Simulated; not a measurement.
System: Ir.

```yaml
crystal:
  lattice:
    - [2.70524, 0.00000, 0.00000]
    - [-1.35262, 2.34281, 0.00000]
    - [0.00000, 0.00000, 4.62020]
  atoms:
    - { symbol: Ir, position: [0.66667, 0.33333, 0.75000] }
    - { symbol: Ir, position: [0.33333, 0.66667, 0.25000] }
```

Space group P6₃/mmc; a structure from a database of computed crystals, not necessarily the ambient phase; computed pressure about −17 GPa in this cell; computed without spin polarisation; PAW files of the earlier set (soft_1).

The calculation used an electronic-structure code, DFT LDA, scalar-relativistic, plane waves, PAW.

Question: What will maps of the valence pseudo-density and electron localisation function show?

Answer: Ir–Ir (2.71 Å): ρ at the midpoint is about 0.45 e/Å³; the ELF is about 0.35 at the midpoint.

Question: Does the calculation give a band gap?

Answer: It is metallic or semimetallic at this level of theory: no gap opens.

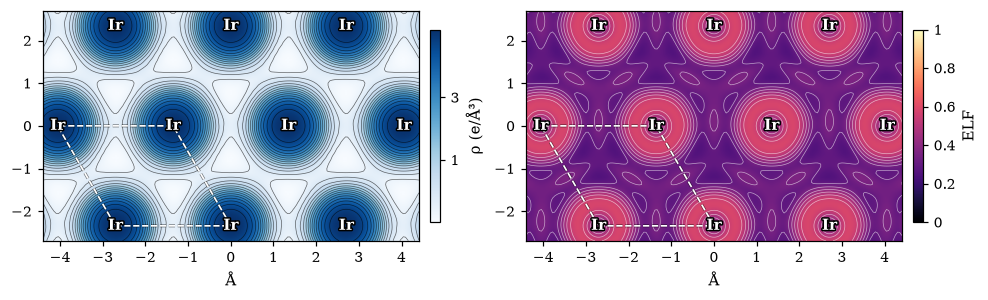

Computed valence pseudo-density and electron localisation function on the (001) plane of the conventional cell, in this order. 

Core electrons are frozen (PAW), and the valence fields are smoothed inside the atomic spheres.

A run of the LDA single point behind this (2 atoms in its input) took 14 s (wall time) on one thread of Arm Neoverse N1, with a peak memory of 0.36 GiB. Command: `dft run input.yaml --threads 1 --pin off --max-ram 2048MiB --backend cpu --events-out ev --progress --plain --runs-dir out`. The host was shared with other jobs. The program was a development build.
